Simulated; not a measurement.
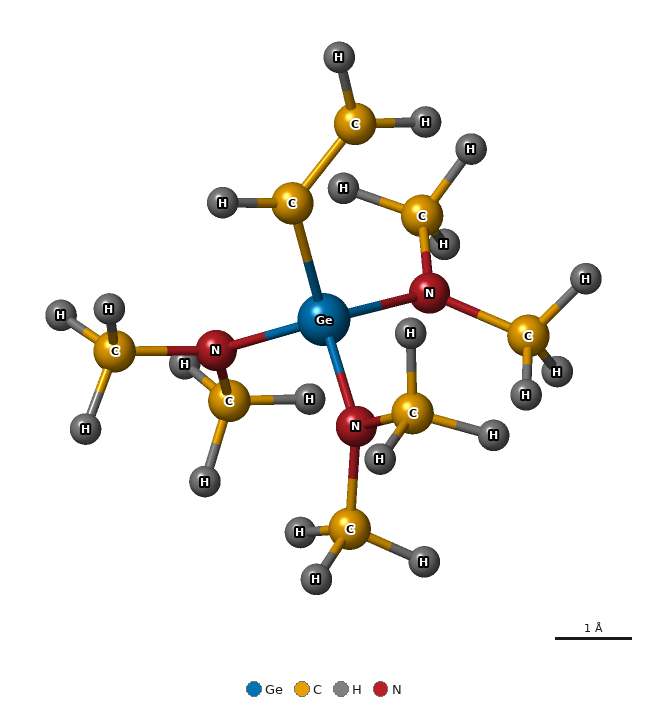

Figure 1. The input geometry (ball-and-stick view, seen at a tilt). Sticks mark near contacts.

**Single-point calculation, with input and output: C₈H₂₁GeN₃**

System: C₈H₂₁GeN₃ (Ge(vinyl)(NMe2)3), multiplicity 3.
Method: UKS r2SCAN-D4/def2-SVP.

The geometry comes from this level: PBE-D4/def2-SVP.

## The input
```yaml
crystal:
  periodic: [false, false, false]
  atoms:
    - {symbol: Ge, position_ang: [0.109690, 0.093337, 0.383756]}
    - {symbol: C, position_ang: [0.065650, 0.130609, 2.335723]}
    - {symbol: C, position_ang: [-0.746549, -0.694367, 3.023815]}
    - {symbol: H, position_ang: [0.705175, 0.843132, 2.887930]}
    - {symbol: H, position_ang: [-1.402598, -1.416692, 2.507349]}
    - {symbol: H, position_ang: [-0.793972, -0.690889, 4.127348]}
    - {symbol: N, position_ang: [1.847990, -0.070815, -0.217625]}
    - {symbol: C, position_ang: [2.915823, 0.708374, 0.365797]}
    - {symbol: C, position_ang: [2.162877, -0.673432, -1.493077]}
    - {symbol: H, position_ang: [3.834087, 0.090899, 0.520032]}
    - {symbol: H, position_ang: [2.621583, 1.106956, 1.357768]}
    - {symbol: H, position_ang: [3.217342, 1.582723, -0.266433]}
    - {symbol: H, position_ang: [1.279074, -1.217083, -1.882649]}
    - {symbol: H, position_ang: [2.470405, 0.076995, -2.266451]}
    - {symbol: H, position_ang: [3.003980, -1.404096, -1.405003]}
    - {symbol: N, position_ang: [-0.676891, 1.643631, -0.248172]}
    - {symbol: C, position_ang: [-1.824497, 2.240968, 0.394757]}
    - {symbol: C, position_ang: [-0.398120, 2.118109, -1.584223]}
    - {symbol: H, position_ang: [-1.720464, 3.351450, 0.460093]}
    - {symbol: H, position_ang: [-1.934439, 1.856566, 1.429479]}
    - {symbol: H, position_ang: [-2.789334, 2.040596, -0.139840]}
    - {symbol: H, position_ang: [0.539716, 1.666059, -1.965193]}
    - {symbol: H, position_ang: [-1.210015, 1.884112, -2.320782]}
    - {symbol: H, position_ang: [-0.261722, 3.226645, -1.598324]}
    - {symbol: N, position_ang: [-0.776415, -1.385304, -0.290585]}
    - {symbol: C, position_ang: [-0.328081, -2.727611, 0.001452]}
    - {symbol: C, position_ang: [-2.058969, -1.285506, -0.946405]}
    - {symbol: H, position_ang: [-1.024579, -3.283619, 0.680400]}
    - {symbol: H, position_ang: [0.667809, -2.705568, 0.489755]}
    - {symbol: H, position_ang: [-0.228058, -3.343207, -0.927291]}
    - {symbol: H, position_ang: [-2.307432, -0.222645, -1.139000]}
    - {symbol: H, position_ang: [-2.063803, -1.815777, -1.932067]}
    - {symbol: H, position_ang: [-2.895241, -1.724541, -0.342303]}
basis:
  gaussian: {orbitals: def2-SVP, initial_orbitals: start.molden}
magnetization: {spin_polarized: true, initial_magnetization: 2}
hamiltonian: {xc: r2scan, dispersion: d4}
scf: {omitted_lower_state_checks: [starts]}
output: {orbitals: {seedname: orbitals}}
```

Launched with:
```bash
dft run in.yaml --threads 4 --pin off --events-out ev --progress --plain --max-ram 6963MiB
```

## What the program printed
```
Functional definition: r2SCAN
  name "r2SCAN"
  cite "Furness, Kaplan, Ning, Perdew & Sun, J. Phys. Chem. Lett. 11, 8208 (2020) doi:10.1021/acs.jpclett.0c02405"
  cite "Furness, Kaplan, Ning, Perdew & Sun, J. Phys. Chem. Lett. 11, 9248 (2020) doi:10.1021/acs.jpclett.0c03077"
  parent r2scan
  parameter k0 = 0.174
  parameter k1 = 0.065
  parameter a1 = 4.9479
  exchange = r2scan_x(k0 = k0, k1 = k1, a1 = a1)
  correlation = r2scan_c
these checks for a lower state are left out or cut short: starts
3349 factors; their error is unknown
mean field evaluation 1: about -69597.6497 eV, gradient 4.2e0 eV
mean field evaluation 2: about -69597.7600 eV, gradient 5.1e-1 eV
mean field evaluation 4: about -69597.6086 eV, gradient 2.1e-1 eV
mean field evaluation 8: about -69597.6094 eV, gradient 1.6e-2 eV
mean field evaluation 16: about -69597.6094 eV, gradient 7.3e-5 eV
mean field -69597.60937785 eV, -2557.6649696821 hartree, gradient 2.4e-6 eV, S^2 2.011853; 0 other end points of the search recorded, 0 dependent functions left out
reference -69597.60939640 eV, -2557.6649703636 hartree; 62, 60 occupied and 229, 231 virtual orbitals, 3349 factors
Total energy: -69597.91560393 eV, -2557.6762232830 hartree
Checks for a lower state left out: starts
```

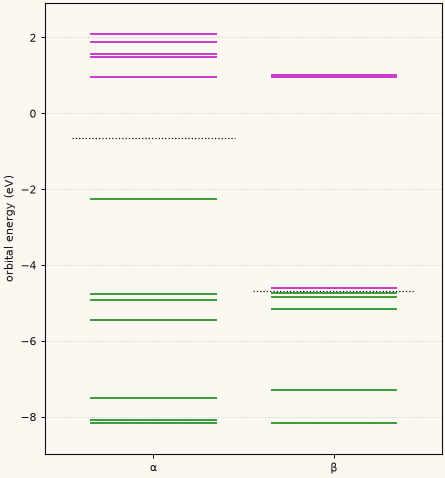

Figure 2. Orbital energies near the frontier for α and β spins; the dotted line parts filled from empty levels, and levels within 0.02 eV of each other stand side by side. α: highest filled −2.25 eV, lowest empty 0.95 eV, 3.20 eV apart; β: highest filled −4.74 eV, lowest empty −4.62 eV, 0.12 eV apart.

## Key numbers

| quantity | value |
| --- | --- |
| outcome | converged |
| total energy | −69597.9156 eV |
| mean-field energy | −69597.6094 eV |
| dispersion energy | −0.3062 eV |
| ⟨S²⟩ | 2.012 |
| SCF solution under orbital rotations | stable |
| HOMO (either spin) | −2.25 eV |
| LUMO (either spin) | −4.62 eV |
| hardware | 4 threads of Arm Neoverse V1, 23 GiB of memory available, shared host |
| wall time | 86 s (CPU time 5.6 min) |
| peak memory | 2 GiB |
